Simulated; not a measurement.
# Valence spectra of 1T-TaSe₂ monolayer from ultraviolet to X-rays

1T-TaSe₂ monolayer, with a = 3.437 Å in the plane. Computed with LDA (a plane-wave cutoff of 420 eV and 18 × 18 × 1 k-points). Each shell's density of states is weighted with its atomic cross section and its angular factor (unpolarised light, analyser at 60°) and broadened (Gaussian of 0.35 eV, Lorentzian of 0.1 eV growing by 0.08 eV per eV of depth). Atoms further below the surface count less.

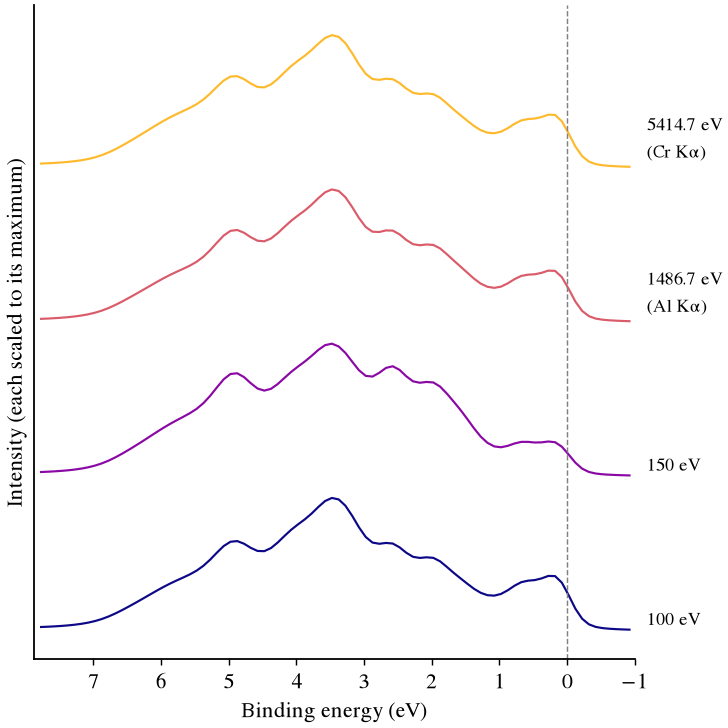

Shares of the plotted intensity:

| photon energy | Se 4p (%) | Ta 5d (%) | Se 4s (%) |
| --- | --- | --- | --- |
| 100 eV | 47 | 46 | 6 |
| 150 eV | 77 | 14 | 7 |
| 1486.7 eV (Al Kα) | 54 | 41 | 4 |
| 5414.7 eV (Cr Kα) | 47 | 43 | 8 |

The strongest peak in the plot stays near 3.5 eV at every photon energy. The share of Ta 5d dips to 14 % at 150 eV, near the Cooper minimum of this shell. Another strong line lies outside the plot: Se 4s at 13.3 eV.

Kohn–Sham levels stand in for ionisation energies here, which is an approximation. Spin–orbit coupling is left out; with Ta it would split and shift some states. The real material distorts into a charge-density wave below some temperature, which this small cell can't hold.

The run (SCF, bands and DOS, LDA, TaSe2, 3 atoms, k-mesh 18×18×1, cutoff 420 eV) took 6.3 s on 4 threads of Arm Neoverse V1, shared host.
